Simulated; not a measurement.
# SrO: zone-centre modes as displacements

SrO in the hexagonal space group P6₃/mmc. Drawn is one of the zone-centre modes. The arrows give direction and relative size of each atom's displacement. Modes computed with LDA by linear response (a plane-wave cutoff of 1143 eV and 6 × 6 × 4 k-points).

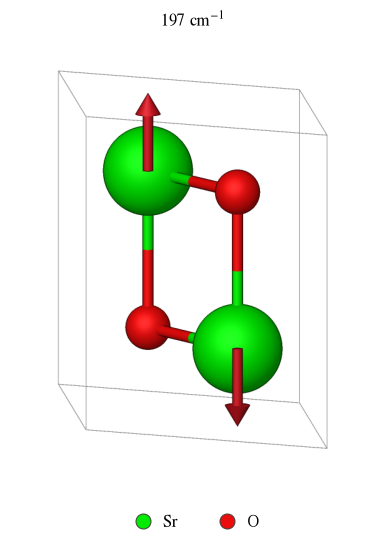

The mode at 197 cm⁻¹: Sr has 100 % of the kinetic energy. It absorbs no infrared light.

This is not the usual form of SrO, which has the space group Fm3̄m.

Cost of the run (DFPT phonons, LDA, SrO, 4 atoms, k-mesh 6×6×4, cutoff 1142.9 eV): 69 s of wall time on 4 threads of Arm Neoverse V2, shared host.
